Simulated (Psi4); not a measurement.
# C3H4 (propyne) at CAM-B3LYP/def2-SVPD

Aim: the vertical ionisation energy of C3H4 (propyne) at CAM-B3LYP/def2-SVPD, from 2 runs. 

Program for the calculation: Psi4 1.11.

**The experiment to reproduce.**

NIST CCCBDB quotes, for the gas: dipole moment 0.78 D.

The runs below are set against these values where they give the same quantity.

## Step 1: The system as given

C3H4: 7 atoms, total charge 0, spin state singlet. As SMILES, `C#CC`. The coordinates come from a PBE0-D4/def2-TZVP relaxation.

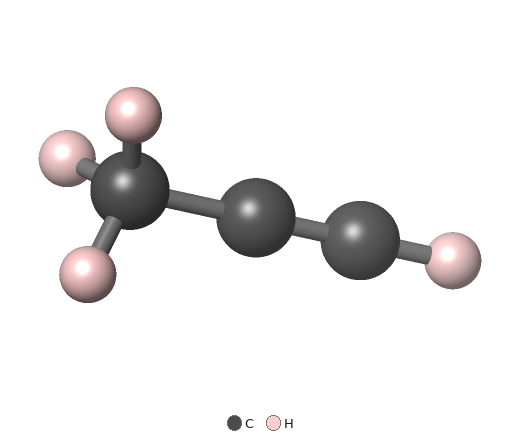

The structure, seen from a chosen angle (carbon dark grey, hydrogen pink).

## Step 2: The energy at CAM-B3LYP/def2-SVPD

File job.json:

```json
{
 "schema_name": "qcschema_input",
 "schema_version": 1,
 "molecule": {
  "schema_name": "qcschema_molecule",
  "schema_version": 2,
  "symbols": ["C", "C", "C", "H", "H", "H", "H"],
  "geometry": [-2.54582014, -1.26530392, -1.4965875, -0.74895515, -0.37225715, -0.44051406, 1.42131971, 0.70636073, 0.8355991, -4.13899154, -2.05691019, -2.43343813, 2.38337928, 2.07280279, -0.3767169, 0.84975315, 1.67773665, 2.5653788, 2.77935249, -0.7624289, 1.34627869],
  "molecular_charge": 0,
  "molecular_multiplicity": 1,
  "fix_symmetry": "c1"
 },
 "driver": "energy",
 "model": {
  "method": "cam-b3lyp",
  "basis": "def2-SVPD"
 },
 "keywords": {
  "puream": true,
  "e_convergence": 1e-09,
  "d_convergence": 1e-08,
  "scf_type": "pk",
  "dft_radial_points": 99,
  "dft_spherical_points": 590,
  "scf_properties": ["MAYER_INDICES", "DIPOLE", "LOWDIN_CHARGES"]
 }
}
```

Launch:

```
$ psi4 --qcschema job.json -n 1 --memory 2200MB
```

stdout:

```text
[...]
  Running in c1 symmetry.
[...]
  Nuclear repulsion =   58.945343807436508
[...]
  Multiplicity = 1
[...]
  Nalpha       = 11
  Nbeta        = 11
[...]
    Number of basis functions: 92
[...]
   @RKS iter   1:  -116.33065117227650   -5.43287e-01   5.91964e-03 ADIIS/DIIS
[...]
   @RKS iter  10:  -116.49964524877015   -2.98428e-12   2.76598e-09 DIIS
[...]
    Orbital Energies [Eh]
    ---------------------
    Doubly Occupied:
       1A    -10.283156     2A    -10.265151     3A    -10.250842
       4A     -0.859395     5A     -0.776719     6A     -0.597082
       7A     -0.527323     8A     -0.504100     9A     -0.504099
      10A     -0.335485    11A     -0.335485
[...]
  @RKS Final Energy:  -116.49964524877015
   => Energetics <=
    Nuclear Repulsion Energy =             58.9453438074365081
    One-Electron Energy =                -271.7751853995694660
    Two-Electron Energy =                 109.0107304868790976
    DFT Exchange-Correlation Energy =     -12.6805341435162831
    Empirical Dispersion Energy =           0.0000000000000000
    VV10 Nonlocal Energy =                  0.0000000000000000
    Total Energy =                       -116.4996452487701504
[...]
 Multipole Moments:
 ------------------------------------------------------------------------------------
     Multipole            Electronic (a.u.)      Nuclear  (a.u.)        Total (a.u.)
 ------------------------------------------------------------------------------------
 L = 1.  Multiply by 2.5417464519 to convert [e a0] to [Debye]
 Dipole X            :         -1.7032613            1.9502263            0.2469650
 Dipole Y            :         -0.8465681            0.9693508            0.1227828
 Dipole Z            :         -1.0014484            1.1466301            0.1451817
 Magnitude           :                                                    0.3116810
[...]
```

The result, in JSON:

```text
{
 "driver": "energy",
 "model": {
  "method": "cam-b3lyp",
  "basis": "def2-SVPD"
 },
 "success": true,
 "return_result": -116.49964524877015,
 "properties": {
  "calcinfo_nbasis": 92,
  "calcinfo_nmo": 92,
  "calcinfo_nalpha": 11,
  "calcinfo_nbeta": 11,
  "calcinfo_natom": 7,
  "nuclear_repulsion_energy": 58.94534380743651,
  "return_energy": -116.49964524877015,
  "scf_one_electron_energy": -271.77518539956947,
  "scf_two_electron_energy": 109.0107304868791,
  "scf_xc_energy": -12.680534143516283,
  "scf_dipole_moment": [0.24696501922694925, 0.12278276986423675, 0.14518168988803049],
  "scf_total_energy": -116.49964524877015,
  "scf_iterations": 10
 }
}
```

It took 12 s on 1 thread of Intel Xeon 6975P-C (Granite Rapids), shared host; peak memory 1.4 GiB.

## Step 3: The doublet cation: energy and gradient at UCAM-B3LYP/def2-SVPD

File job.inp:

```
memory 2200 MB

molecule molecule1 {
  1 2
  C     -1.347190    -0.669570    -0.791960
  C     -0.396330    -0.196990    -0.233110
  C      0.752130     0.373790     0.442180
  H     -2.190260    -1.088470    -1.287720
  H      1.261230     1.096880    -0.199350
  H      0.449670     0.887820     1.357540
  H      1.470770    -0.403460     0.712420
  symmetry c1
  no_reorient
  no_com
}

set globals {
  basis def2-SVPD
  reference uks
  puream true
  e_convergence 1e-09
  d_convergence 1e-08
  scf_type pk
  dft_radial_points 99
  dft_spherical_points 590
  maxiter 100
}

E, wfn = gradient("cam-b3lyp", return_wfn=True)
oeprop(wfn, "QUADRUPOLE", "WIBERG_LOWDIN_INDICES", "MULLIKEN_CHARGES")
```

Launch:

```
$ psi4 -n 1 job.inp job.out
```

job.out, shortened:

```text
[...]
  Running in c1 symmetry.
[...]
  Nuclear repulsion =   58.945343781628985
[...]
  Multiplicity = 2
[...]
  Nalpha       = 11
  Nbeta        = 10
[...]
    Number of basis functions: 92
[...]
   @UKS iter   1:  -116.05204805884104   -2.64684e-01   3.82106e-03 ADIIS/DIIS
[...]
   @UKS iter  14:  -116.11779133029671   -1.00187e-11   4.91614e-09 DIIS
[...]
   @S^2 Observed:                7.522310722E-01
[...]
  @UKS Final Energy:  -116.11779133029671
   => Energetics <=
    Nuclear Repulsion Energy =             58.9453437816289849
    One-Electron Energy =                -265.3694260030343912
    Two-Electron Energy =                 102.7987504355403132
    DFT Exchange-Correlation Energy =     -12.4924595444316289
    Empirical Dispersion Energy =           0.0000000000000000
    VV10 Nonlocal Energy =                  0.0000000000000000
    Total Energy =                       -116.1177913302967113
[...]
  -Total Gradient:
     Atom            X                  Y                   Z
    ------   -----------------  -----------------  -----------------
       1        0.068418117591     0.033835221100     0.039957520287
       2       -0.098055684392    -0.050454973569    -0.060460918431
       3        0.008890682620     0.016294405222     0.024590548734
       4        0.013034627282     0.006496135379     0.007685192915
       5        0.001695982351    -0.008224715312     0.003859191109
       6        0.006489935347    -0.005253783815    -0.010070247870
       7       -0.000473613636     0.007307717193    -0.005561241120
[...]
 Multipole Moments:
 ------------------------------------------------------------------------------------
     Multipole            Electronic (a.u.)      Nuclear  (a.u.)        Total (a.u.)
 ------------------------------------------------------------------------------------
[...]
  Mulliken Charges: (a.u.)
   Center  Symbol    Alpha    Beta     Spin     Total
       1     C     3.69043  3.13066  0.55976 -0.82109
       2     C     2.61155  2.23113  0.38042  1.15732
       3     C     2.65084  2.68836 -0.03752  0.66080
       4     H     0.51401  0.52864 -0.01463 -0.04266
       5     H     0.50343  0.48848  0.01495  0.00810
       6     H     0.52644  0.44395  0.08249  0.02962
       7     H     0.50331  0.48878  0.01453  0.00791
   Total alpha = 11.00000, Total beta = 10.00000, Total charge =  1.00000
  Wiberg Bond Indices using Orthogonal Lowdin Orbitals:
[...]
```

Run time: 29 s. Hardware: 1 thread of Intel Xeon 6975P-C (Granite Rapids), shared host; peak memory 1.4 GiB.

## Step 4: Results

At CAM-B3LYP/def2-SVPD:

```
                                          quantity          value
                        singlet C3H4: total energy  -116.49965 Eh
                       singlet C3H4: dipole moment         0.79 D
                         singlet C3H4: HOMO energy       -9.13 eV
                         singlet C3H4: LUMO energy        1.38 eV
                       singlet C3H4: HOMO–LUMO gap       10.50 eV
                      doublet cation: total energy  -116.11779 Eh
doublet cation: HOMO energy (highest over α and β)      -17.19 eV
 doublet cation: LUMO energy (lowest over α and β)      -11.68 eV
                              doublet cation: ⟨S²⟩          0.752
          doublet cation: largest force on an atom     6.467 eV/Å
vertical ionisation energy (to the doublet cation)      10.391 eV
```

The vertical ionisation energy comes to 10.39 eV (1003 kJ/mol). The negative HOMO energy of the first species, 9.13 eV, lies 1.26 eV below that difference. At CAM-B3LYP/def2-SVPD: Experiment gives 0.78 D for the dipole moment (NIST CCCBDB), so the computed value is 0.01 D (1.6 %) too high.
